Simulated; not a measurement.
# TlBr (Pm-3m): a volume series of phonon spectra

Wanted: mode Grüneisen parameters of TlBr and a free-energy fit over volumes.

Main program and level: unnamed code; DFT PBE, scalar-relativistic, plane waves, PAW.

## Step 1: The structure

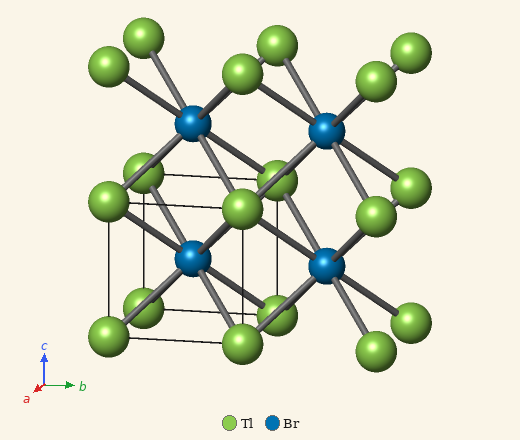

The starting structure, seen slightly off an axis (thallium green, bromine blue). 1×2×2 cells are drawn. Some periodic images of atoms are drawn too.

## Step 2: A first coarse run

A cheap single point shows whether the cell is a metal or an insulator and how far it is from rest; that sets the k-mesh and the occupations of what follows.

input.yaml

```yaml
crystal:
  lattice:
    - [3.98, 0.0, 0.0]
    - [0.0, 3.98, 0.0]
    - [0.0, 0.0, 3.98]
  atoms:
    - { symbol: Tl, position: [0.0, 0.0, 0.0] }
    - { symbol: Br, position: [0.5, 0.5, 0.5] }
kpoints:
  mp_grid: { grid: [4, 4, 4] }
hamiltonian:
  xc: pbe
scf:
  occupations: { method: gaussian, width: 0.1 }
output:
  forces: true
  stress: true
  eigenvalues: true
```

Started as:

```bash
$ dft run input.yaml --threads 2 --pin off --max-ram 5120MiB --backend cpu --events-out ev --progress --plain --runs-dir out
```

Numbers of over 12 decimals in the logs are rounded to 6 here.

What it wrote:

```text
Engine: dft, aarch64-unknown-linux-gnu
Pseudopotentials: kind: paw
Pseudopotential: Tl, paw, valence charge 13, recommended cutoff 420 eV (normal), Tl.paw
Pseudopotential: Br, paw, valence charge 7, recommended cutoff 420 eV (normal), Br.paw
Functional definition: PBE
  parameter kappa = 0.804
  parameter beta = 0.066725
  exchange = pbe_x(kappa = kappa, mu = beta*pi^2/3)
  correlation = pbe_c(beta = beta)
Crystal: 2 atoms, lattice volume = 63.045 Å³
Basis set: ecut = 420 eV, 1237 PW (Γ), exchange–correlation on 54×54×54 points (8 copies of the dense FFT grid, shifted against one another)
Bands: 14, of which v1, the nominal top of the filled ones, is band 10 counted from 1 (9 counted from 0)
Symmetry: 48 space group operations
Space group: Pm-3m (ITA 221), of the structure as read, at distance tolerance 4.0e-5 Å
k-points: 10 of 64
Non-local potential: Tl, projectors of the file, l = 0: 2, l = 1: 2, l = 2: 2, l = 3: 1
Non-local potential: Br, projectors of the file, l = 0: 2, l = 1: 2, l = 2: 2
PAW form: soft (Blöchl's): semilocal exchange-correlation on the pseudo side does not see the compensation charge
PAW one-centre angular grid: Tl, 590 points (default); XC on 64 Gauss nodes
PAW one-centre angular grid: Br, 110 points (default); XC on 64 Gauss nodes
Initial density: superposition of atomic densities (neutral atoms: chi_scale 0, normalization atom), corrected by the library's trained network
Initial wavefunctions: pseudopotential atomic-orbital guess
Functional: x = pbe(κ = 0.804, μ = 0.219515), c = pbe(β = 0.066725)
SCF iter   1: F=—  HF=-14228.982954 eV  |F-HF|=—  |Δ(HF+E_count)|=         —  Δρ=8.54e-4  dr2=9.08e-4  ethr=1.77e-3  ⟨swp⟩=6.2  Hψ=792  notcnv=0
preconditioner: auto → Resta (q_TF=auto, 2.253 Å⁻¹)  ε∞=3.6  [insulator: Δε(μ)=1.850 eV  Ē_g=13.064 eV  σ=0.100 eV  W_gap=1.00  n_scr=18 (ndim 8)  ℏωp=20.9 eV  f_vac=0.000  D(μ)=0.00/eV (n_scr^D=0)  ε∞_Penn≈3.6]
SCF iter   2: F=—  HF=-14228.982040 eV  |F-HF|=—  |Δ(HF+E_count)|=   9.14e-4  Δρ=5.51e-4  dr2=3.67e-4  ethr=4.54e-6  ⟨swp⟩=3.1  Hψ=376  notcnv=0
SCF iter   3: F=—  HF=-14228.981966 eV  |F-HF|=—  |Δ(HF+E_count)|=   7.44e-5  Δρ=3.26e-4  dr2=1.29e-4  ethr=1.84e-6  ⟨swp⟩=1.0  Hψ=140  notcnv=0
SCF iter   4: F=—  HF=-14228.981946 eV  |F-HF|=—  |Δ(HF+E_count)|=   1.97e-5  Δρ=5.61e-5  dr2=1.45e-6  ethr=6.43e-7  ⟨swp⟩=2.0  Hψ=240  notcnv=0
SCF iter   5: F=—  HF=-14228.981956 eV  |F-HF|=—  |Δ(HF+E_count)|=   1.01e-5  Δρ=2.39e-5  dr2=7.55e-7  ethr=7.24e-9  ⟨swp⟩=2.1  Hψ=241  notcnv=0
SCF iter   6: F=—  HF=-14228.981956 eV  |F-HF|=—  |Δ(HF+E_count)|=   7.83e-8  Δρ=1.89e-5  dr2=4.87e-7  ethr=3.78e-9  ⟨swp⟩=1.0  Hψ=140  notcnv=0
SCF iter   7: F=—  HF=-14228.981956 eV  |F-HF|=—  |Δ(HF+E_count)|=   7.73e-8  Δρ=1.35e-5  dr2=2.50e-7  ethr=2.43e-9  ⟨swp⟩=1.0  Hψ=140  notcnv=0
SCF iter   8: F=-14228.981956 eV  HF=-14228.981956 eV  |F-HF|=5.67e-8  |Δ(HF+E_count)|=   5.55e-8  Δρ=7.32e-6  dr2=7.42e-8  ethr=5.00e-10  ⟨swp⟩=3.3  Hψ=526  notcnv=0
SCF 1 converged in 8 iterations: F = -14228.981956 eV  dr2 = 7.42e-8
  greatest PAW one-centre occupation: 0.967 electrons in one spin orbital (limit 2), on the Tl atom at site 0 (counted from 0), in its partial waves of l = 2
SCF converged after 8 iterations
Free energy (F): -14228.981956 eV
Harris-Foulkes:  -14228.981956 eV  (|F-HF|=5.67e-8)
Internal energy: -14228.981956 eV  (E = F + TS)
E sigma→0 (E₀):  -14228.981956 eV
Fermi energy:    6.088026 eV
--- Per-component energies (eV) ---
  E_band       = -41.502656
  E_kinetic    = 464.819930
  E_local      = -1221.670445  (includes V_loc(G=0)·N_el)
  E_nonlocal   = 388.132094
  E_hartree    = 426.864125
  E_xc         = -495.669298
  E_vxc        = -245.851542  (∫ρ·V_xc dr)
  E_paw        = -12408.507765  (= ΣΔE_a)
  E_vpaw       = -280.659476  (= ΣTr[D̂ρ^β])
  E_aug_tail   = 0.000033  (compensation charges beyond the density's cutoff)
  E_ewald      = -1382.950630
  E_smearing   = -0.000000  (= −TS)
  E_closure    = -0.000000  (closes the sum)
  Σ components = -14228.981956   (vs F -14228.981956, Δ=0.00e0)
--- Forces (eV/Å), atoms counted from 1 ---
  atom   1  Tl     0.00000000    -0.00000000    -0.00000000
  atom   2  Br     0.00000000    -0.00000000    -0.00000000
  max |Σ_I F_I| component: 4.80e-30 eV/Å
--- Stress (GPa, compression-positive) ---
        1.356230       0.000000       0.000000
        0.000000       1.356230       0.000000
        0.000000       0.000000       1.356230
  P = ⅓ Tr σ = 1.3562 GPa (13.562 kbar)
--- Band table (eV; the first three rows and the last of 10) ---
  k-point 0: bands = [... 6 lower, 0.5087, 3.8585, 3.8585, 3.8585, 12.1672, 12.1672, 12.3811, 12.3811]
  k-point 1: bands = [... 6 lower, 0.0540, 4.0947, 4.0947, 4.2411, 9.2361, 11.6400, 11.6400, 12.5432]
  k-point 2: bands = [... 6 lower, -0.3793, 4.3597, 4.3597, 5.1636, 7.0124, 10.9191, 10.9191, 13.1660]
  k-point 9: bands = [... 6 lower, 2.4050, 3.2411, 3.2411, 3.2411, 7.2948, 7.2948, 7.2948, 17.9699]
```

Elapsed: 1.1 s, on 2 threads of Arm Neoverse V1, shared host; peak memory 0.27 GiB; 1.4 s of CPU time.

A gap read on the k-mesh alone can miss the band edges.

Numbers from this step:

```
pressure          : 1.356 GPa
gap on the k-mesh : 1.849 eV
volume per atom   : 31.52 Å³
```

The start is under 1.4 GPa at this level and looks like an insulator or semiconductor on this mesh.

## Step 3: Finding the static equilibrium

The vibrations must be taken about the equilibrium of this functional, not about the starting cell, so the structure is relaxed.

input.yaml, the sections that differ from step 2:

```yaml
kpoints:
  mp_grid: { grid: [8, 8, 8] }
scf:
  occupations: { method: gaussian, width: 0.02 }
output:
  forces: true
  stress: true
  eigenvalues: true
  write_density: true
  write_potential: true
  elf: true
  volumetric_format: npy
relax:
  adjacent_minimum: "off"
  f_tol: 0.005
  max_steps: 80
  cell: { stress_tol: 0.05 }
# crystal, hamiltonian: as in step 2
```

What it wrote:

```text
[...]
Crystal: 2 atoms, lattice volume = 63.045 Å³
Basis set: ecut = 420 eV, 1237 PW (Γ), exchange–correlation on 54×54×54 points (8 copies of the dense FFT grid, shifted against one another)
Bands: 14, of which v1, the nominal top of the filled ones, is band 10 counted from 1 (9 counted from 0)
Symmetry: 48 space group operations
[...]
k-points: 35 of 512
[...]
SCF iter   1: F=—  HF=-14228.994758 eV  |F-HF|=—  |Δ(HF+E_count)|=         —  Δρ=5.38e-4  dr2=2.78e-4  ethr=1.77e-3  ⟨swp⟩=6.6  Hψ=2839  notcnv=0
[...]
SCF iter  10: F=-14228.993958 eV  HF=-14228.993958 eV  |F-HF|=2.91e-10  |Δ(HF+E_count)|=   2.07e-7  Δρ=8.27e-7  dr2=5.00e-10  ethr=5.00e-10  ⟨swp⟩=7.0  Hψ=3351  notcnv=0
SCF 1 converged in 10 iterations: F = -14228.993958 eV  dr2 = 5.00e-10
[...]
relax step   1: F+E_penalty+E_count = -14228.99395815 eV  Δ(F+E_penalty+E_count) = +0.000e0 eV  max|allowed force component| = 4.207e-30 eV/Å  Δτ_max = 0.0000 Å  P = +1.229 GPa  Ω = 63.045 Å³  (10 SCF iters, dr2 threshold 1.00e-7 eV, accepted)
Crystal: 2 atoms, lattice volume = 64.972 Å³
Basis set: ecut = 420 eV, 1309 PW (Γ), exchange–correlation on 54×54×54 points (8 copies of the dense FFT grid, shifted against one another)
[...]
iter 1 solved again at ethr=7.59e-6 eV; its pass at ethr=3.10e-3 eV (dr2=1.52e-3 eV) is discarded
[...]
SCF iter   5: F=-14229.003986 eV  HF=-14229.003986 eV  |F-HF|=1.17e-8  |Δ(HF+E_count)|=   3.23e-7  Δρ=5.91e-6  dr2=2.36e-8  ethr=1.00e-9  ⟨swp⟩=10.5  Hψ=3748  notcnv=0
SCF 2 converged in 5 iterations: F = -14229.003986 eV  dr2 = 2.36e-8
relax step   2: F+E_penalty+E_count = -14229.00398639 eV  Δ(F+E_penalty+E_count) = -1.003e-2 eV  max|allowed force component| = 5.555e-30 eV/Å  Δτ_max = 0.0000 Å  P = +0.509 GPa  Ω = 64.972 Å³  energy of the carried Pulay correction = -2.912e-4 eV  (5 SCF iters, dr2 threshold 2.00e-7 eV, accepted)
Crystal: 2 atoms, lattice volume = 66.405 Å³
[...]
SCF iter   4: F=-14229.006239 eV  HF=-14229.006239 eV  |F-HF|=1.75e-7  |Δ(HF+E_count)|=   2.22e-6  Δρ=1.55e-5  dr2=1.35e-7  ethr=1.00e-9  ⟨swp⟩=8.4  Hψ=4169  notcnv=0
SCF 3 converged in 4 iterations: F = -14229.006239 eV  dr2 = 1.35e-7
relax step   3: F+E_penalty+E_count = -14229.00623918 eV  Δ(F+E_penalty+E_count) = -2.253e-3 eV  max|allowed force component| = 1.076e-30 eV/Å  Δτ_max = 0.0000 Å  P = +0.051 GPa  Ω = 66.405 Å³  energy of the carried Pulay correction = -4.986e-4 eV  (4 SCF iters, dr2 threshold 2.00e-7 eV, accepted)
[...]
relax step   4: F+E_penalty+E_count = -14229.00624365 eV  Δ(F+E_penalty+E_count) = -4.466e-6 eV  max|allowed force component| = 2.235e-30 eV/Å  Δτ_max = 0.0000 Å  P = +0.003 GPa  Ω = 66.570 Å³  energy of the carried Pulay correction = -5.220e-4 eV  (4 SCF iters, dr2 threshold 6.60e-9 eV, accepted)
Basis set: ecut = 420 eV, 1309 PW (Γ), exchange–correlation on 60×60×60 points (8 copies of the dense FFT grid, shifted against one another)
[...]
SCF iter   1: F=—  HF=-14229.006726 eV  |F-HF|=—  |Δ(HF+E_count)|=         —  Δρ=6.79e-5  dr2=4.86e-7  ethr=7.03e-6  ⟨swp⟩=2.3  Hψ=4042  notcnv=0
eigensolver tolerance schedule: the retry pair's looser diagonalisation over-reported the residual by 2893.33 of it (diagonalisation noise at an unbounded share of the residual, at the tolerance the schedule requests for it); recorded, not acted on — ethr = c·dr2/N_el stays at c = 1.0e-1
[...]
SCF iter   2: F=—  HF=-14229.006730 eV  |F-HF|=—  |Δ(HF+E_count)|=   4.90e-6  Δρ=3.54e-5  dr2=1.27e-7  ethr=2.43e-9  ⟨swp⟩=3.2  Hψ=1162  notcnv=0
[...]
SCF iter   5: F=-14229.006732 eV  HF=-14229.006732 eV  |F-HF|=4.37e-11  |Δ(HF+E_count)|=  8.77e-10  Δρ=2.69e-7  dr2=1.96e-11  ethr=1.00e-12  ⟨swp⟩=6.4  Hψ=2444  notcnv=0
SCF 5 converged in 5 iterations: F = -14229.006732 eV  dr2 = 1.96e-11
relax step   5: F+E_penalty+E_count = -14229.00673177 eV  Δ(F+E_penalty+E_count) = -4.881e-4 eV  max|allowed force component| = 5.391e-30 eV/Å  Δτ_max = 0.0000 Å  P = -0.002 GPa  Ω = 66.570 Å³  stress off target by 1.73e-3 GPa  SCF on the basis re-selected at this cell (its energy is not comparable with the rows above)  (5 SCF iters)
basis re-selected at this cell: Δ(F+E_penalty+E_count) = -4.881e-4 eV, ΔP = -0.004 GPa vs the last step (what re-selecting the basis moved, of the pressure what is left beyond the Pulay correction that the steps carried, after the strain that the cell walked since its last selection, with what the two solves' SCF thresholds leave and, on support functions, any second-order correction that the steps lacked; it is no measure of the basis error at this ecutwfc). The dense FFT grid was sized anew with the basis: this SCF ran on 30×30×30 points, the steps before it on 27×27×27, so part of this shift can come from that change (see relax.cell in the input reference). [rest of the remark cut]
SCF converged after 5 iterations
Free energy (F): -14229.006732 eV
[...]
Internal energy: -14229.006732 eV  (E = F + TS)
E sigma→0 (E₀):  -14229.006732 eV
Fermi energy:    5.437302 eV
[...]
--- Stress (GPa, compression-positive) ---
       -0.001725      -0.000000      -0.000000
       -0.000000      -0.001725      -0.000000
       -0.000000      -0.000000      -0.001725
  P = ⅓ Tr σ = -0.0017 GPa (-0.017 kbar)
--- Band table (eV; the first three rows and the last of 35) ---
  k-point 0: bands = [... 6 lower, -0.0765, 3.3644, 3.3644, 3.3644, 11.4832, 11.4832, 11.4832, 11.5939]
  k-point 1: bands = [... 6 lower, -0.1789, 3.4238, 3.4238, 3.4266, 10.1351, 11.2966, 11.2966, 11.6929]
  k-point 2: bands = [... 6 lower, -0.4282, 3.5744, 3.5744, 3.6656, 8.5000, 10.8460, 10.8460, 11.9786]
  k-point 34: bands = [... 6 lower, 1.6738, 2.7796, 2.7796, 2.7796, 6.7926, 6.7926, 6.7926, 16.9391]
--- Relaxed structure (4 steps of the walk, 4 accepted, 1 SCFs on fresh bases) ---
  F+E_penalty+E_count = -14229.00673177 eV   max|allowed force component| = 5.391e-30 eV/Å   (the final SCF, on the basis selected at the relaxed cell)
  cell:  # Å, volume = 66.5698 Å³
    - [4.052836, 0, 0]
    - [0, 4.052836, 0.0]
    - [0, 0.0, 4.052836]
  atoms:
    - { symbol: Tl, position: [0, 0, 0] }
    - { symbol: Br, position: [0.500000, 0.500000, 0.500000] }
```

The job ended after 6.2 s (2 threads; peak memory 0.34 GiB; 12 s of CPU time).

The steps of the relaxation:

| step | energy less that of the first step (eV) | largest force component (eV/Å) | pressure (GPa) | volume (Å³) |
| --- | --- | --- | --- | --- |
| 1 | 0.0000 | 0.0000 | 1.23 | 63.04 |
| 2 | -0.0100 | 0.0000 | 0.51 | 64.97 |
| 3 | -0.0123 | 0.0000 | 0.05 | 66.40 |
| 4 | -0.0123 | 0.0000 | 0.00 | 66.57 |
| 5* | -0.0128 | 0.0000 | 0.00 | 66.57 |

Relaxation steps marked * repeat the geometry before them on a plane-wave basis chosen anew for their cell, so energy and pressure can jump there.

Forces are held to the 48 operations that the run works with; a distortion that breaks them can't arise in this run.

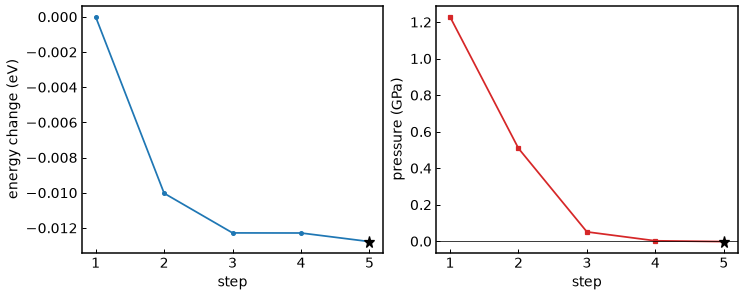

Energy and pressure along the relaxation. Stars mark steps on a basis chosen anew.

| conventional cell, symmetrised | before | after | change |
| --- | --- | --- | --- |
| a (Å) | 3.980 | 4.053 | +1.8 % |
| b (Å) | 3.980 | 4.053 | +1.8 % |
| c (Å) | 3.980 | 4.053 | +1.8 % |
| volume (Å³/atom) | 31.52 | 33.28 | +5.6 % |

Final coordinates:

```xyz
2
Lattice="4.0528 0.0000 0.0000 0.0000 4.0528 0.0000 0.0000 0.0000 4.0528" Properties=species:S:1:pos:R:3 pbc="T T T"
Tl    0.0000    0.0000    0.0000
Br    2.0264    2.0264    2.0264
```

This step gave:

```
pressure          : -0.001725 GPa
gap on the k-mesh : 1.994 eV
volume per atom   : 33.28 Å³
```

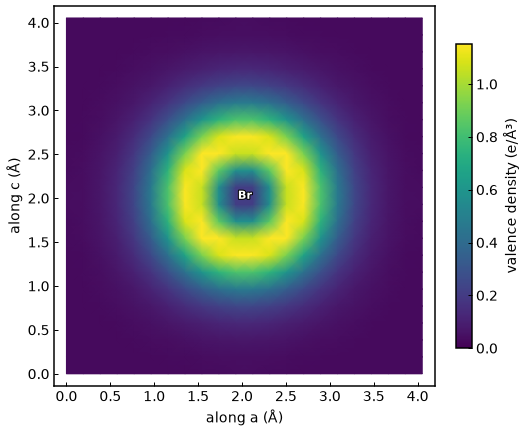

Valence density in the ac plane at fractional y = 0.500, with atoms of Br within 0.2 Å of it. It is the smooth field of the valence electrons, not physical close to the nuclei.

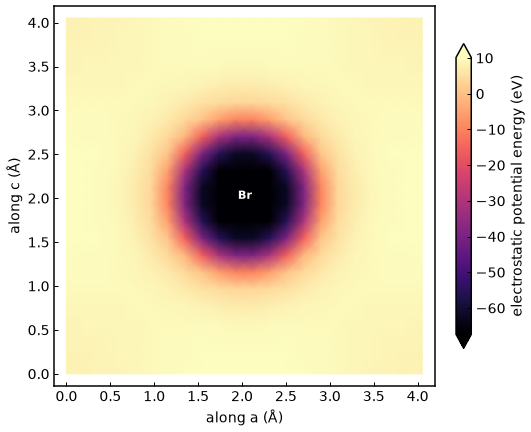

Electrostatic potential energy in the ac plane at fractional y = 0.500, with atoms of Br within 0.2 Å of it. With pseudopotentials it is smooth inside the atoms' cores, unlike the true potential.

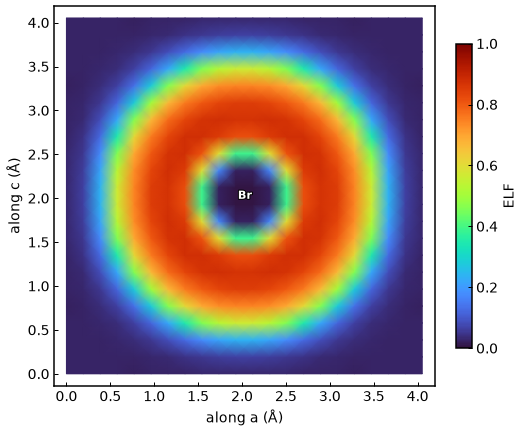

ELF in the ac plane at fractional y = 0.500, with atoms of Br within 0.2 Å of it. It is the smooth field of the valence electrons, not physical close to the nuclei.

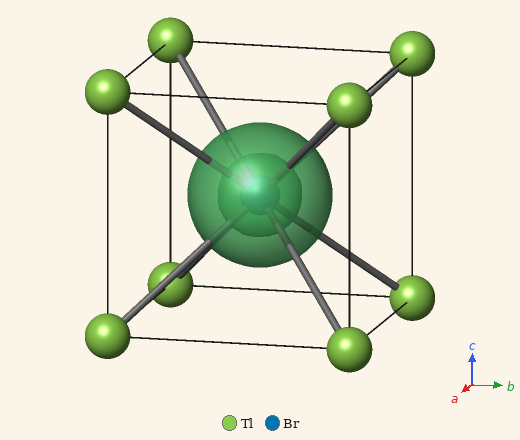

Surface of ELF = 0.8.

The relaxation ends with a pressure of 0.00 GPa.

## Step 4: Relaxing to small residual forces and stress

The thresholds are tightened for a last relaxation ahead of the phonons, and where mesh or smearing change with them the cell follows.

input.yaml

```yaml
crystal:
  lattice:
    - [4.0528356198, 0.0, 0.0]
    - [0.0, 4.0528356198, 0.0]
    - [0.0, 0.0, 4.0528356198]
  atoms:
    - { symbol: Tl, position: [0.0, 0.0, 0.0] }
    - { symbol: Br, position: [0.5, 0.5, 0.5] }
kpoints:
  mp_grid: { grid: [8, 8, 8] }
hamiltonian:
  xc: pbe
scf:
  occupations: { method: fixed }
output:
  forces: true
  stress: true
  eigenvalues: true
relax:
  adjacent_minimum: "off"
  f_tol: 0.001
  max_steps: 60
  cell: { stress_tol: 0.01 }
```

What it wrote:

```text
[...]
Crystal: 2 atoms, lattice volume = 66.570 Å³
Basis set: ecut = 420 eV, 1309 PW (Γ), exchange–correlation on 60×60×60 points (8 copies of the dense FFT grid, shifted against one another)
Bands: 14, of which v1, the nominal top of the filled ones, is band 10 counted from 1 (9 counted from 0)
Symmetry: 48 space group operations
[...]
k-points: 35 of 512
[...]
k-point 34: bands = [... 6 lower, 1.6738, 2.7796, 2.7796, 2.7796, 6.7926, 6.7926, 6.7926, 16.9391]
--- Relaxed structure (1 steps of the walk, 1 accepted, 1 SCFs on fresh bases) ---
[...]
cell:  # Å, volume = 66.5698 Å³
    - [4.0528356198, 0.0, 0.0]
    - [0.0, 4.0528356198, 0.0]
    - [0.0, 0.0, 4.0528356198]
  atoms:
    - { symbol: Tl, position: [0.0, 0.0, 0.0] }
    - { symbol: Br, position: [0.5, 0.5, 0.5] }
[key lines of the parts left out:]
SCF converged after 8 iterations
Free energy (F): -14229.006732 eV
Fermi energy:    4.440410 eV
P = ⅓ Tr σ = -0.0017 GPa (-0.017 kbar)
```

Wall time 3.5 s (2 threads); peak memory 0.33 GiB.

Little changed from the start: no atom moved by 0.005 Å and no cell edge by 0.1 %.

This step gave:

- pressure: -0.001722 GPa

The residual pressure is -0.0017 GPa, small enough for phonons.

(Continued in part 2 of 3.)

[Logs are printed without paths, hosts, clocks, repeated set-up lines and the standing remarks that a program may print on its own settings, such as how far it seeks lower states.]

[Hosts, paths, dates, database ids (printed as entryN), source tags and the programs' standing remarks are cut or masked in the printed files.]

[A step with changed settings may run another functional than the one named; its input shows which.]

[Of the runs on displaced cells, only some may be shown.]
